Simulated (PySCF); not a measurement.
# Bromine monofluoride (BrF): electronic excitations at several levels of theory, part 1 of 2

How much do the electronic excitations of Bromine monofluoride (BrF) (`FBr`) depend on the level of theory, and what does each level cost?

Programs: PySCF 2.14.0, with density-fitted response routines of our own. Each step states its level of theory. These are calculated values for one molecule in the gas phase, unless marked as measured. Atoms are numbered from 0 throughout.

**Experimental background.**

From NIST CCCBDB Release 22 (SRD 101), experimental dipoles, for the gas: dipole moment 1.422 D.

The results are compared with them further down.

## 1. Starting geometry

2 atoms, charge 0, multiplicity 1; geometry from: MMFF94s.

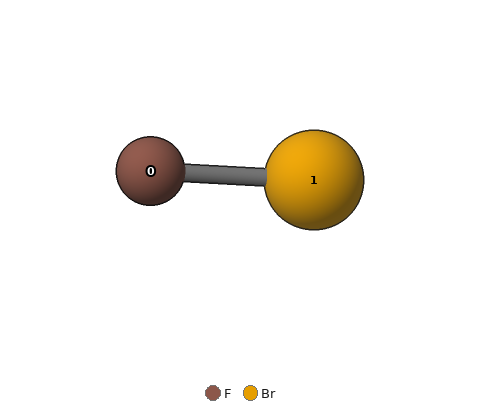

The starting geometry (fluorine brown, bromine amber), atoms numbered.

## 2. Relaxing the molecule at PBE0-D3(BJ)/def2-SVP

The job: settings as JSON, then the geometry in Å.

```
{"job": {"xc": "PBE0", "basis": "def2-SVP", "d3": "d3bj", "grid": 1, "kind": "geom"}, "charge": 0, "multiplicity": 1}
F      0.878286     0.000000     0.000000
Br    -0.878286     0.000000     0.000000
```

The program printed:

```text
step   0  E = -2673.14004144  max force = 0.008196
step   1  E = -2673.14016049  max force = 0.000335
step   2  E = -2673.14016081  max force = 0.000027
optimisation converged
```

Wall time 2 s (1 thread, shared host).

The steps of the relaxation:

```csv
step,energy from step 0 (eV),largest force component (eV/Å)
0,0.0000,0.4215
1,-0.0032,0.0172
2,-0.0032,0.0014
```

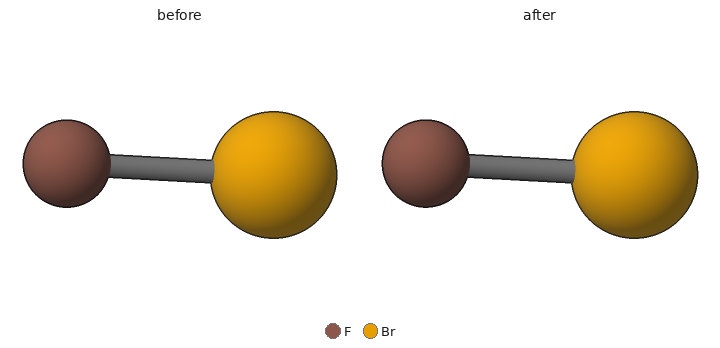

The geometry before (left) and after (right).

The bond:

```csv
bond,before (Å),after (Å),change (Å)
F0–Br1,1.757,1.772,+0.015
```

The final coordinates are the input of the step that follows.

```csv
at the end point,value
point group (found at 0.08 Å tolerance),C∞v
"rotational constants (GHz, main isotopes)","10.515, 10.515"
dipole moment (D),1.58
```

## 3. Ultraviolet spectrum: HF/def2-SVPD

The job: settings as JSON, then the geometry in Å.

```
{"job": {"kind": "uv", "xc": "HF", "basis": "def2-SVPD", "ip": true}, "charge": 0, "multiplicity": 1}
F      0.885855     0.000000     0.000000
Br    -0.885855    -0.000000    -0.000000
```

Method: TDDFT HF/def2-SVPD, vertical, gas phase, core orbitals frozen in the response.

The program printed:

```text
final grid: 24680 points
cycle   1  E = -2671.3626039574  dE = -1.113e+00  |g| = 3.397e-01  |ddm| = 1.579e+00
cycle   2  E = -2671.3818838713  dE = -1.928e-02  |g| = 1.895e-01  |ddm| = 3.742e-01
cycle   3  E = -2671.3873285069  dE = -5.445e-03  |g| = 4.205e-02  |ddm| = 1.438e-01
cycle   4  E = -2671.3876706344  dE = -3.421e-04  |g| = 8.335e-03  |ddm| = 3.130e-02
cycle   5  E = -2671.3876950011  dE = -2.437e-05  |g| = 2.550e-03  |ddm| = 9.436e-03
cycle   6  E = -2671.3876963385  dE = -1.337e-06  |g| = 3.665e-04  |ddm| = 2.198e-03
cycle   7  E = -2671.3876964045  dE = -6.598e-08  |g| = 6.479e-05  |ddm| = 6.512e-04
cycle   8  E = -2671.3876964064  dE = -1.971e-09  |g| = 1.355e-05  |ddm| = 1.227e-04
cycle   9  E = -2671.3876964065  dE = -6.958e-11  |g| = 2.065e-06  |ddm| = 2.699e-05
converged SCF energy = -2671.3876964065

Static polarisability (au): isotropic 22.901, principal 20.330 20.330 28.045

Singlet excitations
state   eV       nm        f      main configurations
  1   3.7742    328.5   0.00023   H-1->L 0.87, H-1->L+4 0.10
  2   3.7742    328.5   0.00023   H->L 0.87, H->L+4 0.10
  3   8.8392    140.3   0.00241   H-4->L 0.80, H-4->L+4 0.12
  4   8.8392    140.3   0.00241   H-3->L 0.80, H-3->L+4 0.12
  5   9.4758    130.8   0.15165   H-1->L+1 0.95
  6   9.4758    130.8   0.15165   H->L+1 0.95
  7  10.5250    117.8   0.35278   H-2->L 0.42, H->L+2 0.12, H-1->L+3 0.12
  8  10.5634    117.4   0.00000   H-1->L+2 0.47, H->L+3 0.47
  9  10.5634    117.4   0.00000   H->L+2 0.47, H-1->L+3 0.47
 10  10.6805    116.1   0.00000   H->L+3 0.26, H-1->L+2 0.26, H-1->L+3 0.23

Triplet excitations (Tamm-Dancoff, eV): 2.5778 2.5778 6.6777 7.8627
Vertical ionisation energy (delta-SCF) = 11.4189 eV
```

It took 0.9 s on 1 thread, shared host.

The orbitals next to the gap, with their largest atomic shares:

```csv
orbital,eV,atoms
HOMO−3,-19.03,"F0 91 %, Br1 9 %"
HOMO−2,-18.20,"F0 63 %, Br1 37 %"
HOMO−1,-12.48,"Br1 87 %, F0 13 %"
HOMO,-12.48,"Br1 87 %, F0 13 %"
LUMO,0.19,"Br1 80 %, F0 20 %"
LUMO+1,2.71,"Br1 93 %, F0 7 %"
LUMO+2,3.07,Br1 98 %
```

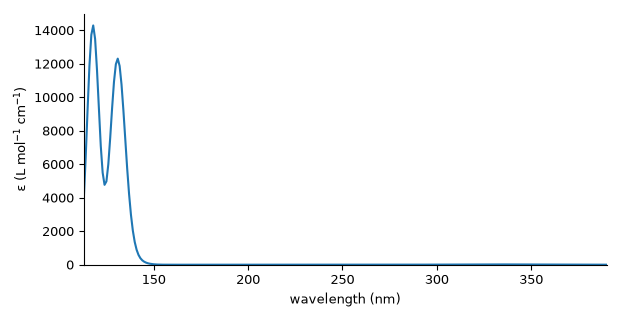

Absorption spectrum: each of the 10 states is a Gaussian band of 0.4 eV half-width at 1/e. Beyond the last state computed it falls off for lack of states.

Further results of this job:

```csv
property,computed,measured
dipole moment (D),1.80,1.42
polarisability (Å³),3.39,–
HOMO–LUMO gap (eV),12.67,–
−ε(HOMO) (eV),12.48,–
```

Measured: gas; NIST CCCBDB Release 22 (SRD 101), experimental dipoles.

## 4. Ultraviolet spectrum: LDA/def2-SVPD

The job: settings as JSON, then the geometry in Å.

```
{"job": {"kind": "uv", "xc": "LDA", "basis": "def2-SVPD", "ip": true}, "charge": 0, "multiplicity": 1}
F      0.885855     0.000000     0.000000
Br    -0.885855    -0.000000    -0.000000
```

Method: TDDFT LDA/def2-SVPD, vertical, gas phase, core orbitals frozen in the response.

The program printed:

```text
coarse grid: 12632 points
cycle   1  E = -2669.3422219956  dE = -9.071e-01  |g| = 4.479e-01  |ddm| = 1.572e+00
cycle   2  E = -2669.1068451556  dE =  2.354e-01  |g| = 1.192e+00  |ddm| = 1.035e+00
cycle   3  E = -2669.3691503305  dE = -2.623e-01  |g| = 1.648e-01  |ddm| = 8.417e-01
cycle   4  E = -2669.3735951247  dE = -4.445e-03  |g| = 2.800e-02  |ddm| = 1.270e-01
cycle   5  E = -2669.3737313802  dE = -1.363e-04  |g| = 6.435e-03  |ddm| = 3.147e-02
cycle   6  E = -2669.3737422184  dE = -1.084e-05  |g| = 1.462e-03  |ddm| = 8.115e-03
cycle   7  E = -2669.3737427806  dE = -5.622e-07  |g| = 1.966e-04  |ddm| = 1.514e-03
final grid: 24680 points
cycle   8  E = -2669.3736083222  dE =  2.805e-09  |g| = 2.704e-04  |ddm| = 4.230e-04
cycle   9  E = -2669.3736082594  dE =  6.279e-08  |g| = 6.471e-04  |ddm| = 5.495e-04
cycle  10  E = -2669.3736083317  dE = -7.225e-08  |g| = 1.049e-04  |ddm| = 4.392e-04
cycle  11  E = -2669.3736083339  dE = -2.162e-09  |g| = 3.102e-06  |ddm| = 9.343e-05
cycle  12  E = -2669.3736083339  dE = -6.821e-12  |g| = 3.668e-07  |ddm| = 4.133e-06
converged SCF energy = -2669.3736083339

Static polarisability (au): isotropic 24.813, principal 22.810 22.810 28.817

Singlet excitations
state   eV       nm        f      main configurations
  1   3.1083    398.9   0.00000   H->L 1.00
  2   3.1083    398.9   0.00000   H-1->L 1.00
  3   6.6561    186.3   0.00265   H-2->L 1.00
  4   6.6561    186.3   0.00265   H-3->L 1.00
  5   7.9342    156.3   0.10611   H->L+1 1.00
  6   7.9342    156.3   0.10611   H-1->L+1 1.00
  7   9.0150    137.5   0.00000   H->L+2 0.50, H-1->L+3 0.50
  8   9.0150    137.5   0.00000   H->L+3 0.50, H-1->L+2 0.50
  9   9.0554    136.9   0.00323   H->L+4 0.53, H-1->L+4 0.47
 10   9.0554    136.9   0.00323   H-1->L+4 0.53, H->L+4 0.47

Triplet excitations (Tamm-Dancoff, eV): 2.2535 2.2535 5.8818 5.8818
Vertical ionisation energy (delta-SCF) = 12.0147 eV
Vertical electron affinity (delta-SCF) = 1.3442 eV
```

Wall time 3.5 s (1 thread, shared host).

In short: HOMO -7.68 eV, LUMO -5.10 eV; lowest singlet 3.11 eV.

## 5. Excited states and response: PBE/def2-SVPD

The job: settings as JSON, then the geometry in Å.

```
{"job": {"kind": "uv", "xc": "PBE", "basis": "def2-SVPD", "ip": true}, "charge": 0, "multiplicity": 1}
F      0.885855     0.000000     0.000000
Br    -0.885855    -0.000000    -0.000000
```

Method: TDDFT PBE/def2-SVPD, vertical, gas phase, core orbitals frozen in the response.

The program printed:

```text
coarse grid: 12632 points
cycle   1  E = -2673.0423420848  dE = -9.038e-01  |g| = 4.585e-01  |ddm| = 1.562e+00
cycle   2  E = -2672.7615750625  dE =  2.808e-01  |g| = 1.284e+00  |ddm| = 1.111e+00
cycle   3  E = -2673.0752737537  dE = -3.137e-01  |g| = 1.261e-01  |ddm| = 8.846e-01
cycle   4  E = -2673.0778618368  dE = -2.588e-03  |g| = 3.146e-02  |ddm| = 1.131e-01
cycle   5  E = -2673.0780422048  dE = -1.804e-04  |g| = 5.024e-03  |ddm| = 3.050e-02
cycle   6  E = -2673.0780486289  dE = -6.424e-06  |g| = 1.180e-03  |ddm| = 5.967e-03
final grid: 24680 points
cycle   7  E = -2673.0779153944  dE =  2.131e-06  |g| = 3.431e-03  |ddm| = 3.564e-03
cycle   8  E = -2673.0778972156  dE =  1.818e-05  |g| = 1.020e-02  |ddm| = 9.332e-03
cycle   9  E = -2673.0779178637  dE = -2.065e-05  |g| = 2.823e-04  |ddm| = 6.683e-03
cycle  10  E = -2673.0779178886  dE = -2.491e-08  |g| = 1.743e-05  |ddm| = 3.208e-04
cycle  11  E = -2673.0779178887  dE = -4.820e-11  |g| = 3.329e-06  |ddm| = 1.786e-05
converged SCF energy = -2673.0779178887

Static polarisability (au): isotropic 24.972, principal 22.959 22.959 28.999

Singlet excitations
state   eV       nm        f      main configurations
  1   3.1801    389.9   0.00000   H->L 1.00
  2   3.1801    389.9   0.00000   H-1->L 1.00
  3   6.6724    185.8   0.00285   H-3->L 0.99
  4   6.6724    185.8   0.00285   H-2->L 0.99
  5   7.8271    158.4   0.09967   H-1->L+1 1.00
  6   7.8271    158.4   0.09967   H->L+1 1.00
  7   8.8098    140.7   0.00000   H->L+4 0.46, H-1->L+3 0.46
  8   8.8098    140.7   0.00000   H-1->L+4 0.46, H->L+3 0.46
  9   8.8366    140.3   0.00406   H-1->L+2 0.99
 10   8.8366    140.3   0.00406   H->L+2 0.99

Triplet excitations (Tamm-Dancoff, eV): 2.2340 2.2340 5.8236 5.8236
Vertical ionisation energy (delta-SCF) = 11.7599 eV
Vertical electron affinity (delta-SCF) = 1.1888 eV
```

Run time: 4.7 s. Hardware: 1 thread, shared host.

In short: HOMO -7.53 eV, LUMO -4.83 eV; lowest singlet 3.18 eV.

## 6. Excited states and response: B3LYP/def2-SVPD

The job: settings as JSON, then the geometry in Å.

```
{"job": {"kind": "uv", "xc": "B3LYP", "basis": "def2-SVPD", "ip": true}, "charge": 0, "multiplicity": 1}
F      0.885855     0.000000     0.000000
Br    -0.885855    -0.000000    -0.000000
```

Method: TDDFT B3LYP/def2-SVPD, vertical, gas phase, core orbitals frozen in the response.

The program printed:

```text
coarse grid: 12632 points
cycle   1  E = -2673.5453937189  dE = -9.428e-01  |g| = 4.402e-01  |ddm| = 1.550e+00
cycle   2  E = -2673.4219219072  dE =  1.235e-01  |g| = 9.323e-01  |ddm| = 8.777e-01
cycle   3  E = -2673.5781797401  dE = -1.563e-01  |g| = 8.415e-02  |ddm| = 6.165e-01
cycle   4  E = -2673.5793181495  dE = -1.138e-03  |g| = 1.939e-02  |ddm| = 7.493e-02
cycle   5  E = -2673.5793788232  dE = -6.067e-05  |g| = 1.906e-03  |ddm| = 1.625e-02
cycle   6  E = -2673.5793792921  dE = -4.689e-07  |g| = 2.898e-04  |ddm| = 1.490e-03
final grid: 24680 points
cycle   7  E = -2673.5792545691  dE =  4.376e-08  |g| = 5.720e-04  |ddm| = 6.626e-04
cycle   8  E = -2673.5792543378  dE =  2.313e-07  |g| = 1.264e-03  |ddm| = 1.207e-03
cycle   9  E = -2673.5792546334  dE = -2.955e-07  |g| = 3.003e-05  |ddm| = 7.841e-04
cycle  10  E = -2673.5792546336  dE = -2.142e-10  |g| = 6.361e-06  |ddm| = 3.969e-05
converged SCF energy = -2673.5792546336

Static polarisability (au): isotropic 24.339, principal 22.161 22.161 28.697

Singlet excitations
state   eV       nm        f      main configurations
  1   3.2805    377.9   0.00000   H-1->L 0.99
  2   3.2805    377.9   0.00000   H->L 0.99
  3   7.0792    175.1   0.00269   H-3->L 0.99
  4   7.0792    175.1   0.00269   H-2->L 0.99
  5   8.2034    151.1   0.11079   H-1->L+1 1.00
  6   8.2034    151.1   0.11079   H->L+1 1.00
  7   9.2381    134.2   0.00000   H-1->L+2 0.32, H->L+3 0.32, H->L+2 0.18
  8   9.2382    134.2   0.00000   H-1->L+3 0.32, H->L+2 0.32, H-1->L+2 0.18
  9   9.2907    133.4   0.00000   H-1->L+3 0.28, H->L+2 0.28, H->L+3 0.22
 10   9.3356    132.8   0.00282   H-1->L+4 0.99

Triplet excitations (Tamm-Dancoff, eV): 2.3325 2.3325 6.2295 6.2295
Vertical ionisation energy (delta-SCF) = 12.0478 eV
Vertical electron affinity (delta-SCF) = 1.2558 eV
```

Wall time 3.7 s (1 thread, shared host).

In short: HOMO -8.75 eV, LUMO -4.01 eV; lowest singlet 3.28 eV.

## 7. TDDFT and polarisability: PBE0/def2-SVPD

The job: settings as JSON, then the geometry in Å.

```
{"job": {"kind": "uv", "xc": "PBE0", "basis": "def2-SVPD", "ip": true}, "charge": 0, "multiplicity": 1}
F      0.885855     0.000000     0.000000
Br    -0.885855    -0.000000    -0.000000
```

Method: TDDFT PBE0/def2-SVPD, vertical, gas phase, core orbitals frozen in the response.

The program printed:

```text
coarse grid: 12632 points
cycle   1  E = -2673.1282059434  dE = -9.564e-01  |g| = 3.959e-01  |ddm| = 1.563e+00
cycle   2  E = -2673.0545829410  dE =  7.362e-02  |g| = 7.507e-01  |ddm| = 7.479e-01
cycle   3  E = -2673.1553764919  dE = -1.008e-01  |g| = 7.272e-02  |ddm| = 5.058e-01
cycle   4  E = -2673.1562540929  dE = -8.776e-04  |g| = 1.506e-02  |ddm| = 6.260e-02
cycle   5  E = -2673.1562882057  dE = -3.411e-05  |g| = 1.894e-03  |ddm| = 1.178e-02
cycle   6  E = -2673.1562886812  dE = -4.755e-07  |g| = 1.890e-04  |ddm| = 1.257e-03
final grid: 24680 points
cycle   7  E = -2673.1561877157  dE =  1.321e-08  |g| = 3.538e-04  |ddm| = 4.549e-04
cycle   8  E = -2673.1561876504  dE =  6.529e-08  |g| = 7.001e-04  |ddm| = 6.930e-04
cycle   9  E = -2673.1561877392  dE = -8.873e-08  |g| = 2.288e-05  |ddm| = 4.400e-04
cycle  10  E = -2673.1561877393  dE = -1.055e-10  |g| = 4.227e-06  |ddm| = 2.638e-05
converged SCF energy = -2673.1561877393

Static polarisability (au): isotropic 24.045, principal 21.868 21.868 28.400

Singlet excitations
state   eV       nm        f      main configurations
  1   3.3477    370.4   0.00001   H-1->L 0.99
  2   3.3477    370.4   0.00001   H->L 0.99
  3   7.2246    171.6   0.00294   H-3->L 0.99
  4   7.2246    171.6   0.00294   H-2->L 0.99
  5   8.4885    146.1   0.11931   H-1->L+1 0.97
  6   8.4885    146.1   0.11931   H->L+1 0.97
  7   9.5228    130.2   0.00000   H-1->L+2 0.50, H->L+3 0.50
  8   9.5228    130.2   0.00000   H-1->L+3 0.50, H->L+2 0.50
  9   9.5958    129.2   0.00000   H->L+3 0.50, H-1->L+2 0.50
 10   9.6404    128.6   0.00194   H-1->L+4 0.99

Triplet excitations (Tamm-Dancoff, eV): 2.3395 2.3395 6.3142 6.3143
Vertical ionisation energy (delta-SCF) = 12.0241 eV
Vertical electron affinity (delta-SCF) = 1.2365 eV
```

Wall time 3.5 s (1 thread, shared host).

This run: HOMO -9.03 eV, LUMO -3.72 eV; lowest singlet 3.35 eV.

## 8. Ultraviolet spectrum: BHandHLYP/def2-SVPD

The job: settings as JSON, then the geometry in Å.

```
{"job": {"kind": "uv", "xc": "BHandHLYP", "basis": "def2-SVPD", "ip": true}, "charge": 0, "multiplicity": 1}
F      0.885855     0.000000     0.000000
Br    -0.885855    -0.000000    -0.000000
```

Level: TDDFT BHandHLYP/def2-SVPD, vertical, gas phase, core orbitals frozen in the response.

The program printed:

```text
coarse grid: 12632 points
cycle   1  E = -2673.4700173170  dE = -1.006e+00  |g| = 3.813e-01  |ddm| = 1.551e+00
cycle   2  E = -2673.4538716791  dE =  1.615e-02  |g| = 5.048e-01  |ddm| = 5.889e-01
cycle   3  E = -2673.4967413617  dE = -4.287e-02  |g| = 5.340e-02  |ddm| = 3.344e-01
cycle   4  E = -2673.4972186817  dE = -4.773e-04  |g| = 1.136e-02  |ddm| = 4.554e-02
cycle   5  E = -2673.4972372370  dE = -1.856e-05  |g| = 2.357e-03  |ddm| = 7.888e-03
cycle   6  E = -2673.4972380213  dE = -7.842e-07  |g| = 2.267e-04  |ddm| = 1.609e-03
final grid: 24680 points
cycle   7  E = -2673.4971514577  dE = -1.093e-08  |g| = 1.058e-04  |ddm| = 3.437e-04
cycle   8  E = -2673.4971514594  dE = -1.694e-09  |g| = 7.956e-05  |ddm| = 1.578e-04
cycle   9  E = -2673.4971514604  dE = -1.030e-09  |g| = 1.824e-05  |ddm| = 6.551e-05
cycle  10  E = -2673.4971514605  dE = -6.912e-11  |g| = 6.452e-06  |ddm| = 1.650e-05
converged SCF energy = -2673.4971514605

Static polarisability (au): isotropic 23.494, principal 21.132 21.132 28.217

Singlet excitations
state   eV       nm        f      main configurations
  1   3.4610    358.2   0.00006   H-1->L 0.98
  2   3.4610    358.2   0.00006   H->L 0.98
  3   7.7362    160.3   0.00279   H-2->L 0.96
  4   7.7362    160.3   0.00279   H-3->L 0.96
  5   8.7978    140.9   0.12514   H->L+1 0.99
  6   8.7978    140.9   0.12514   H-1->L+1 0.99
  7   9.8942    125.3   0.00000   H->L+3 0.44, H-1->L+2 0.44
  8   9.8942    125.3   0.00000   H->L+2 0.44, H-1->L+3 0.44
  9   9.9534    124.6   0.00000   H-1->L+3 0.32, H->L+2 0.32, H-1->L+2 0.18
 10  10.0875    122.9   0.22964   H-4->L 0.30, H-1->L+2 0.20, H->L+3 0.20

Triplet excitations (Tamm-Dancoff, eV): 2.4473 2.4473 6.8353 6.8353
Vertical ionisation energy (delta-SCF) = 12.1342 eV
Vertical electron affinity (delta-SCF) = 1.1851 eV
```

Wall time 3.8 s (1 thread, shared host).

In short: HOMO -10.37 eV, LUMO -2.57 eV; lowest singlet 3.46 eV.

## 9. Excited states and response: CAM-B3LYP/def2-SVPD

The job: settings as JSON, then the geometry in Å.

```
{"job": {"kind": "uv", "xc": "CAM-B3LYP", "basis": "def2-SVPD", "ip": true}, "charge": 0, "multiplicity": 1}
F      0.885855     0.000000     0.000000
Br    -0.885855    -0.000000    -0.000000
```

With the program's defaults for keys left out, this is: TDDFT CAM-B3LYP/def2-SVPD, vertical, gas phase, core orbitals frozen in the response.

The program printed:

```text
coarse grid: 12632 points
cycle   1  E = -2673.6262487247  dE = -9.986e-01  |g| = 4.012e-01  |ddm| = 1.547e+00
cycle   2  E = -2673.6050703754  dE =  2.118e-02  |g| = 5.502e-01  |ddm| = 6.065e-01
cycle   3  E = -2673.6528126474  dE = -4.774e-02  |g| = 7.814e-02  |ddm| = 3.582e-01
cycle   4  E = -2673.6538086828  dE = -9.960e-04  |g| = 1.149e-02  |ddm| = 5.348e-02
cycle   5  E = -2673.6538275019  dE = -1.882e-05  |g| = 2.765e-03  |ddm| = 8.589e-03
cycle   6  E = -2673.6538287852  dE = -1.283e-06  |g| = 3.954e-04  |ddm| = 1.983e-03
final grid: 24680 points
cycle   7  E = -2673.6537083442  dE = -5.443e-08  |g| = 3.412e-04  |ddm| = 6.270e-04
cycle   8  E = -2673.6537083265  dE =  1.762e-08  |g| = 5.091e-04  |ddm| = 5.827e-04
cycle   9  E = -2673.6537083725  dE = -4.598e-08  |g| = 4.600e-05  |ddm| = 2.972e-04
cycle  10  E = -2673.6537083731  dE = -5.566e-10  |g| = 1.302e-05  |ddm| = 4.650e-05
converged SCF energy = -2673.6537083731

Static polarisability (au): isotropic 23.990, principal 21.731 21.731 28.507

Singlet excitations
state   eV       nm        f      main configurations
  1   3.2924    376.6   0.00002   H->L 0.99
  2   3.2924    376.6   0.00002   H-1->L 0.99
  3   7.3741    168.1   0.00242   H-3->L 0.98
  4   7.3741    168.1   0.00242   H-2->L 0.98
  5   8.4337    147.0   0.11376   H->L+1 0.98
  6   8.4337    147.0   0.11376   H-1->L+1 0.98
  7   9.5448    129.9   0.00000   H->L+3 0.26, H-1->L+2 0.26, H->L+2 0.24
  8   9.5448    129.9   0.00000   H->L+2 0.26, H-1->L+3 0.26, H->L+3 0.24
  9   9.5849    129.4   0.00000   H-1->L+3 0.33, H->L+2 0.33, H-1->L+2 0.17
 10   9.6791    128.1   0.00255   H-1->L+4 0.96

Triplet excitations (Tamm-Dancoff, eV): 2.3269 2.3269 6.5021 6.5021
Vertical ionisation energy (delta-SCF) = 12.1333 eV
Vertical electron affinity (delta-SCF) = 1.2675 eV
```

It took 4.5 s on 1 thread, shared host.

In short: HOMO -10.44 eV, LUMO -2.55 eV; lowest singlet 3.29 eV.

## 10. Excited states and response: wB97X-D/def2-SVPD

The job: settings as JSON, then the geometry in Å.

```
{"job": {"kind": "uv", "xc": "wB97X-D", "basis": "def2-SVPD", "ip": true}, "charge": 0, "multiplicity": 1}
F      0.885855     0.000000     0.000000
Br    -0.885855    -0.000000    -0.000000
```

With the program's defaults for keys left out, this is: TDDFT wB97X-D/def2-SVPD, vertical, gas phase, core orbitals frozen in the response.

The program printed:

```text
coarse grid: 12632 points
cycle   1  E = -2673.5518167628  dE = -1.020e+00  |g| = 3.856e-01  |ddm| = 1.555e+00
cycle   2  E = -2673.5447542430  dE =  7.063e-03  |g| = 4.638e-01  |ddm| = 5.488e-01
cycle   3  E = -2673.5782877318  dE = -3.353e-02  |g| = 6.929e-02  |ddm| = 3.055e-01
cycle   4  E = -2673.5790801970  dE = -7.925e-04  |g| = 1.024e-02  |ddm| = 4.569e-02
cycle   5  E = -2673.5791023698  dE = -2.217e-05  |g| = 3.762e-03  |ddm| = 9.347e-03
cycle   6  E = -2673.5791052222  dE = -2.852e-06  |g| = 5.683e-04  |ddm| = 2.955e-03
final grid: 24680 points
cycle   7  E = -2673.5789546033  dE = -3.798e-07  |g| = 6.848e-04  |ddm| = 1.491e-03
cycle   8  E = -2673.5789545774  dE =  2.591e-08  |g| = 8.813e-04  |ddm| = 9.680e-04
cycle   9  E = -2673.5789546991  dE = -1.217e-07  |g| = 7.733e-05  |ddm| = 5.051e-04
cycle  10  E = -2673.5789547013  dE = -2.253e-09  |g| = 3.740e-05  |ddm| = 9.786e-05
cycle  11  E = -2673.5789547019  dE = -5.466e-10  |g| = 4.794e-06  |ddm| = 5.924e-05
converged SCF energy = -2673.5789547019

Static polarisability (au): isotropic 24.117, principal 21.898 21.898 28.553

Singlet excitations
state   eV       nm        f      main configurations
  1   3.3585    369.2   0.00002   H-1->L 0.99
  2   3.3585    369.2   0.00002   H->L 0.99
  3   7.3734    168.2   0.00253   H-3->L 0.97
  4   7.3734    168.2   0.00253   H-2->L 0.97
  5   8.6437    143.4   0.13385   H-1->L+1 0.99
  6   8.6437    143.4   0.13385   H->L+1 0.99
  7   9.7052    127.8   0.00000   H-1->L+4 0.28, H->L+3 0.28, H-1->L+3 0.22
  8   9.7053    127.7   0.00000   H->L+4 0.28, H-1->L+3 0.28, H-1->L+4 0.22
  9   9.8116    126.4   0.00000   H->L+3 0.28, H-1->L+4 0.28, H->L+4 0.22
 10   9.8664    125.7   0.00080   H-1->L+2 0.97

Triplet excitations (Tamm-Dancoff, eV): 2.4265 2.4265 6.5334 6.5334
Vertical ionisation energy (delta-SCF) = 12.0788 eV
Vertical electron affinity (delta-SCF) = 1.1609 eV
```

Wall time 4.3 s (1 thread, shared host).

This run: HOMO -10.97 eV, LUMO -1.85 eV; lowest singlet 3.36 eV.

(Continued in part 2 of 2.)
